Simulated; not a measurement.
## CH$_{3}$BClSi (charge −1): geometry relaxation

System: CH$_{3}$BClSi, charge −1.
Method: RKS PBE0-D4/def2-TZVPD.

Figures and captions count atoms from 1; the log counts them from 0 in places.

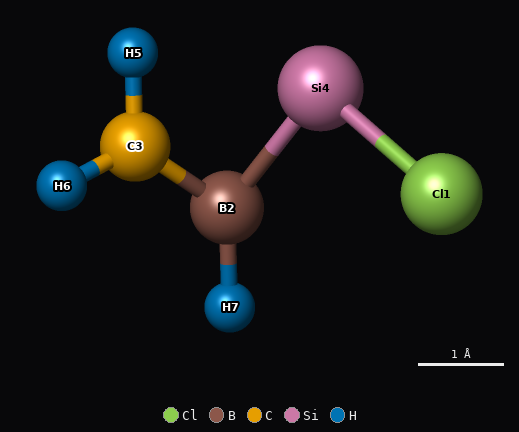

Figure 1. The input geometry (ball-and-stick view, seen at a tilt; atoms are numbered from 1 in the order of the input).

### Input
```yaml
crystal:
  periodic: [false, false, false]
  atoms:
    - {symbol: Cl, position_ang: [-2.821125, -0.746895, 0.475391]}
    - {symbol: B, position_ang: [0.000602, 0.417776, -0.746737]}
    - {symbol: C, position_ang: [1.011723, 0.049475, 0.271345]}
    - {symbol: Si, position_ang: [-0.735231, -1.340549, -0.280054]}
    - {symbol: H, position_ang: [1.374821, -0.990121, 0.452505]}
    - {symbol: H, position_ang: [1.475164, 0.739133, 1.007630]}
    - {symbol: H, position_ang: [-0.343026, 1.535382, -1.086478]}
basis:
  gaussian: {orbitals: def2-TZVPD}
total_charge: -1
hamiltonian: {xc: pbe0, dispersion: d4}
relax: {f_tol: 0.005, max_steps: 200}
```

Machine: 2 threads of Intel Xeon @ 2.50GHz, 31 GiB of memory available, shared host.

Launched with:
```bash
dft run in.yaml --threads 2 --pin off --events-out ev --progress --plain --max-ram 4352MiB
```

### Log
```
Functional definition: PBE0
  name "PBE0"
  cite "Adamo & Barone, J. Chem. Phys. 110, 6158 (1999) doi:10.1063/1.478522"
  cite "Perdew, Burke & Ernzerhof, Phys. Rev. Lett. 77, 3865 (1996) doi:10.1103/PhysRevLett.77.3865"
  parent pbe
  parameter a = 0.25
  parameter kappa = 0.804
  parameter beta = 0.06672455060314922
  exchange = (1 - a)*pbe_x(kappa = kappa, mu = beta*pi^2/3) + a*exact_x
  correlation = pbe_c(beta = beta)
1096 factors; their error is unknown
mean field evaluation 1: about -22149.9036 eV, gradient 4.1e1 eV
mean field evaluation 2: about -22136.4606 eV, gradient 7.3e1 eV
mean field evaluation 4: about -22154.5525 eV, gradient 4.3e0 eV
mean field evaluation 8: about -22154.6418 eV, gradient 2.6e-1 eV
mean field evaluation 16: about -22154.6419 eV, gradient 4.1e-5 eV
mean field -22154.64189565 eV, -814.1680727095 hartree, gradient 4.1e-5 eV, S^2 0.000000; 0 other end points of the search recorded, 0 dependent functions left out
the calculation of the forces begins
reference -22154.64193772 eV, -814.1680742557 hartree; 23, 23 occupied and 167, 167 virtual orbitals, 1096 factors
relax step   1: F+E_penalty+E_count = -22154.80954361 eV  Δ(F+E_penalty+E_count) = +0.000e0 eV  max|allowed force component| = 4.542e-1 eV/Å  Δτ_max = 0.0000 Å  (29 SCF iters, accepted)
these checks for a lower state are left out or cut short: starts, cluster_reference, orbital_swaps, neighbouring_geometries, increment
1096 factors; their error is unknown
mean field -22154.67105726 eV, -814.1691443790 hartree, gradient 7.8e-6 eV, S^2 0.000000; 0 other end points of the search recorded, 0 dependent functions left out
the calculation of the forces begins
reference -22154.67109922 eV, -814.1691459208 hartree; 23, 23 occupied and 167, 167 virtual orbitals, 1096 factors
relax step   2: F+E_penalty+E_count = -22154.83888653 eV  Δ(F+E_penalty+E_count) = -2.934e-2 eV  max|allowed force component| = 2.204e-1 eV/Å  Δτ_max = 0.0324 Å  (33 SCF iters, accepted)
these checks for a lower state are left out or cut short: starts, cluster_reference, orbital_swaps, neighbouring_geometries, increment
1096 factors; their error is unknown
mean field -22154.67408556 eV, -814.1692556668 hartree, gradient 8.1e-6 eV, S^2 0.000000; 0 other end points of the search recorded, 0 dependent functions left out
the calculation of the forces begins
reference -22154.67412744 eV, -814.1692572059 hartree; 23, 23 occupied and 167, 167 virtual orbitals, 1096 factors
relax step   3: F+E_penalty+E_count = -22154.84258424 eV  Δ(F+E_penalty+E_count) = -3.698e-3 eV  max|allowed force component| = 1.032e-1 eV/Å  Δτ_max = 0.0487 Å  (33 SCF iters, accepted)
these checks for a lower state are left out or cut short: starts, cluster_reference, orbital_swaps, neighbouring_geometries, increment
1096 factors; their error is unknown
mean field evaluation 32: about -22154.6357 eV, gradient 2.2e0 eV
mean field -22154.67610684 eV, -814.1693299477 hartree, gradient 7.7e-6 eV, S^2 0.000000; 0 other end points of the search recorded, 0 dependent functions left out
the calculation of the forces begins
reference -22154.67614872 eV, -814.1693314866 hartree; 23, 23 occupied and 167, 167 virtual orbitals, 1096 factors
relax step   4: F+E_penalty+E_count = -22154.84466157 eV  Δ(F+E_penalty+E_count) = -2.077e-3 eV  max|allowed force component| = 8.065e-2 eV/Å  Δτ_max = 0.0364 Å  (33 SCF iters, accepted)
these checks for a lower state are left out or cut short: starts, cluster_reference, orbital_swaps, neighbouring_geometries, increment
1096 factors; their error is unknown
mean field -22154.67734801 eV, -814.1693755598 hartree, gradient 7.6e-6 eV, S^2 0.000000; 0 other end points of the search recorded, 0 dependent functions left out
the calculation of the forces begins
reference -22154.67738991 eV, -814.1693770994 hartree; 23, 23 occupied and 167, 167 virtual orbitals, 1096 factors
relax step   5: F+E_penalty+E_count = -22154.84579828 eV  Δ(F+E_penalty+E_count) = -1.137e-3 eV  max|allowed force component| = 3.509e-2 eV/Å  Δτ_max = 0.0164 Å  (34 SCF iters, accepted)
these checks for a lower state are left out or cut short: starts, cluster_reference, orbital_swaps, neighbouring_geometries, increment
1096 factors; their error is unknown
mean field -22154.67750606 eV, -814.1693813679 hartree, gradient 7.6e-6 eV, S^2 0.000000; 0 other end points of the search recorded, 0 dependent functions left out
the calculation of the forces begins
reference -22154.67754797 eV, -814.1693829079 hartree; 23, 23 occupied and 167, 167 virtual orbitals, 1096 factors
relax step   6: F+E_penalty+E_count = -22154.84587134 eV  Δ(F+E_penalty+E_count) = -7.306e-5 eV  max|allowed force component| = 2.932e-2 eV/Å  Δτ_max = 0.0034 Å  (35 SCF iters, accepted)
these checks for a lower state are left out or cut short: starts, cluster_reference, orbital_swaps, neighbouring_geometries, increment
1096 factors; their error is unknown
mean field -22154.67760922 eV, -814.1693851590 hartree, gradient 7.6e-6 eV, S^2 0.000000; 0 other end points of the search recorded, 0 dependent functions left out
the calculation of the forces begins
reference -22154.67765113 eV, -814.1693866993 hartree; 23, 23 occupied and 167, 167 virtual orbitals, 1096 factors
relax step   7: F+E_penalty+E_count = -22154.84592135 eV  Δ(F+E_penalty+E_count) = -5.001e-5 eV  max|allowed force component| = 1.277e-2 eV/Å  Δτ_max = 0.0023 Å  (35 SCF iters, accepted)
these checks for a lower state are left out or cut short: starts, cluster_reference, orbital_swaps, neighbouring_geometries, increment
1096 factors; their error is unknown
mean field evaluation 64: about -22154.6776 eV, gradient 2.7e-3 eV
mean field -22154.67761346 eV, -814.1693853147 hartree, gradient 7.6e-6 eV, S^2 0.000000; 0 other end points of the search recorded, 0 dependent functions left out
the calculation of the forces begins
reference -22154.67765537 eV, -814.1693868551 hartree; 23, 23 occupied and 167, 167 virtual orbitals, 1096 factors
relax step   8: F+E_penalty+E_count = -22154.84593997 eV  Δ(F+E_penalty+E_count) = -1.863e-5 eV  max|allowed force component| = 4.093e-3 eV/Å  Δτ_max = 0.0023 Å  (35 SCF iters, accepted)
```

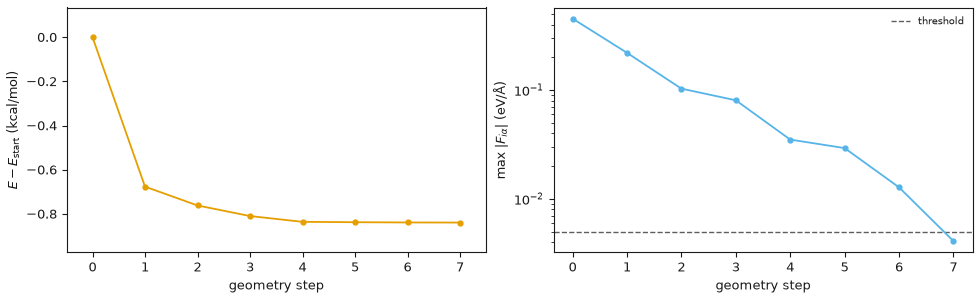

Figure 2. Progress of the relaxation, step by step (the first geometry is step 0 here and step 1 in the log).

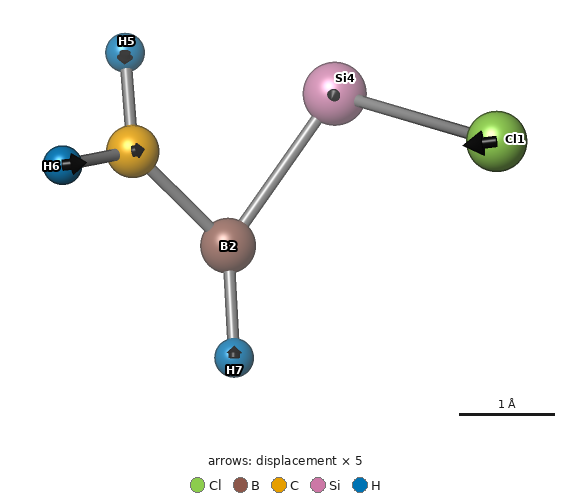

Figure 3. The starting structure with the displacements as black arrows, magnified 5 times (ball-and-stick view, seen on its broad side). The two geometries are laid on each other by the best rigid fit. Cl1 moves most after the best rigid fit: 0.074 Å. Largest moves by element: Cl 0.074 Å, H 0.054 Å, C 0.028 Å, Si 0.020 Å, B 0.011 Å. Among the contacts that change: Cl1–Si4 2.297 → 2.232 Å, B2–Si4 1.962 → 1.941 Å, C3–H5 1.116 → 1.099 Å, B2–H7 1.218 → 1.201 Å. After 7 geometry steps the energy has fallen by 0.84 kcal/mol. The largest force component goes from 0.45 to 0.0041 eV/Å. (Atoms are counted from 1 in the order of the input.)

```
1096 factors; their error is unknown
mean field -22154.67761346 eV, -814.1693853146 hartree, gradient 4.1e-5 eV, S^2 0.000000; 1 other end points of the search recorded, 0 dependent functions left out
the calculation of the forces begins
reference -22154.67765537 eV, -814.1693868551 hartree; 23, 23 occupied and 167, 167 virtual orbitals, 1096 factors
Total energy: -22154.84598189 eV, -814.1755727405 hartree
Atom 0 at    -2.751725    -0.722585     0.474943 Å, force     0.001381     0.001324     0.000029 eV/Å
Atom 1 at     0.002529     0.407550    -0.750288 Å, force    -0.001108    -0.004092     0.002339 eV/Å
Atom 2 at     0.985932     0.041449     0.276519 Å, force     0.001720    -0.002149     0.001079 eV/Å
Atom 3 at    -0.734873    -1.323017    -0.270543 Å, force     0.000306    -0.001209    -0.002081 eV/Å
Atom 4 at     1.375307    -0.974835     0.427500 Å, force    -0.001269     0.001456     0.000046 eV/Å
Atom 5 at     1.423885     0.723921     1.011466 Å, force    -0.000684     0.001645    -0.001159 eV/Å
Atom 6 at    -0.338127     1.511718    -1.075996 Å, force    -0.000345     0.003026    -0.000253 eV/Å
Dipole moment:    -0.081619     0.021496     0.166233 e Å
```

### Trajectory as extended XYZ (Å, eV, eV/Å), 8 frames, from step=1 to step=8
```
7
Properties=species:S:1:pos:R:3:forces:R:3 step=1 energy=-22154.80954
Cl   -2.8211   -0.7469    0.4754    0.4118  -0.1158  -0.1561
B     0.0006    0.4178   -0.7467    0.1178  -0.0704   0.2868
C     1.0117    0.0495    0.2713   -0.0495  -0.0630   0.1071
Si   -0.7352   -1.3405   -0.2801   -0.2319   0.4506   0.1164
H     1.3748   -0.9901    0.4525   -0.1558   0.4542  -0.1294
H     1.4752    0.7391    1.0076   -0.2127  -0.3020  -0.3403
H    -0.3430    1.5354   -1.0865    0.1203  -0.3537   0.1156
7
Properties=species:S:1:pos:R:3:forces:R:3 step=2 energy=-22154.83889
Cl   -2.7976   -0.7371    0.4684    0.2204  -0.0528  -0.0805
B     0.0001    0.4105   -0.7410    0.0076  -0.0274   0.0743
C     0.9926    0.0470    0.2826    0.0782  -0.1203  -0.0113
Si   -0.7415   -1.3297   -0.2684   -0.1153   0.1841   0.0711
H     1.3877   -0.9757    0.4265   -0.1157   0.1911  -0.0089
H     1.4553    0.7320    1.0065   -0.0859  -0.0845  -0.0898
H    -0.3336    1.5172   -1.0810    0.0107  -0.0902   0.0451
7
Properties=species:S:1:pos:R:3:forces:R:3 step=3 energy=-22154.84258
Cl   -2.7499   -0.7311    0.4605   -0.0680   0.0065   0.0409
B    -0.0021    0.4109   -0.7419    0.0395  -0.0436  -0.0433
C     0.9986    0.0478    0.2653   -0.1032  -0.0390   0.0554
Si   -0.7309   -1.3211   -0.2647   -0.0051  -0.0231  -0.0440
H     1.3473   -0.9783    0.4439    0.0934  -0.0367  -0.0258
H     1.4443    0.7244    0.9966    0.0574   0.0743   0.0516
H    -0.3445    1.5116   -1.0662   -0.0140   0.0617  -0.0348
7
Properties=species:S:1:pos:R:3:forces:R:3 step=4 energy=-22154.84466
Cl   -2.7351   -0.7210    0.4826   -0.0596   0.0240   0.0135
B     0.0075    0.4071   -0.7555   -0.0492   0.0807  -0.0340
C     0.9848    0.0451    0.2749   -0.0301  -0.0336   0.0046
Si   -0.7314   -1.3195   -0.2748    0.0420  -0.0773  -0.0086
H     1.3610   -0.9739    0.4267    0.0673  -0.0721   0.0206
H     1.4166    0.7180    1.0193    0.0252   0.0521   0.0215
H    -0.3404    1.5085   -1.0796    0.0044   0.0262  -0.0177
7
Properties=species:S:1:pos:R:3:forces:R:3 step=5 energy=-22154.84580
Cl   -2.7487   -0.7196    0.4736   -0.0012  -0.0060   0.0006
B     0.0024    0.4074   -0.7493   -0.0063   0.0220  -0.0074
C     0.9857    0.0440    0.2777    0.0071  -0.0351  -0.0024
Si   -0.7325   -1.3249   -0.2706   -0.0052   0.0129   0.0030
H     1.3714   -0.9748    0.4256    0.0095   0.0096   0.0070
H     1.4273    0.7220    1.0146   -0.0095   0.0063  -0.0044
H    -0.3427    1.5100   -1.0780    0.0057  -0.0096   0.0037
7
Properties=species:S:1:pos:R:3:forces:R:3 step=6 energy=-22154.84587
Cl   -2.7512   -0.7219    0.4740    0.0032  -0.0016  -0.0005
B     0.0026    0.4080   -0.7494   -0.0060   0.0086  -0.0035
C     0.9862    0.0435    0.2772    0.0044  -0.0293   0.0008
Si   -0.7335   -1.3235   -0.2698   -0.0033   0.0049  -0.0001
H     1.3727   -0.9749    0.4259    0.0032   0.0111   0.0042
H     1.4270    0.7222    1.0138   -0.0048   0.0075  -0.0040
H    -0.3408    1.5107   -1.0781    0.0033  -0.0011   0.0032
7
Properties=species:S:1:pos:R:3:forces:R:3 step=7 energy=-22154.84592
Cl   -2.7523   -0.7231    0.4742    0.0017   0.0017   0.0004
B     0.0026    0.4081   -0.7498   -0.0040  -0.0049   0.0022
C     0.9860    0.0423    0.2770    0.0053  -0.0128  -0.0014
Si   -0.7345   -1.3227   -0.2697   -0.0001  -0.0011  -0.0030
H     1.3742   -0.9749    0.4269   -0.0012   0.0060   0.0014
H     1.4260    0.7232    1.0120   -0.0024   0.0057  -0.0001
H    -0.3390    1.5114   -1.0769    0.0008   0.0054   0.0004
7
Properties=species:S:1:pos:R:3:forces:R:3 step=8 energy=-22154.84594
Cl   -2.7517   -0.7226    0.4749    0.0014   0.0013   0.0000
B     0.0025    0.4076   -0.7503   -0.0011  -0.0041   0.0023
C     0.9859    0.0414    0.2765    0.0017  -0.0021   0.0011
Si   -0.7349   -1.3230   -0.2705    0.0003  -0.0012  -0.0021
H     1.3753   -0.9748    0.4275   -0.0013   0.0015   0.0000
H     1.4239    0.7239    1.0115   -0.0007   0.0016  -0.0012
H    -0.3381    1.5117   -1.0760   -0.0003   0.0030  -0.0003
```

### Results in brief

| quantity | value |
| --- | --- |
| outcome | converged |
| total energy | −22154.8460 eV |
| mean-field energy | −22154.6777 eV |
| dispersion energy | −0.1683 eV |
| SCF solution under orbital rotations | stable |
| largest force (length of the vector) at the end | 0.005 eV/Å |
| wall time | 61 s (CPU time 2 min) |
| peak memory | 0.47 GiB |
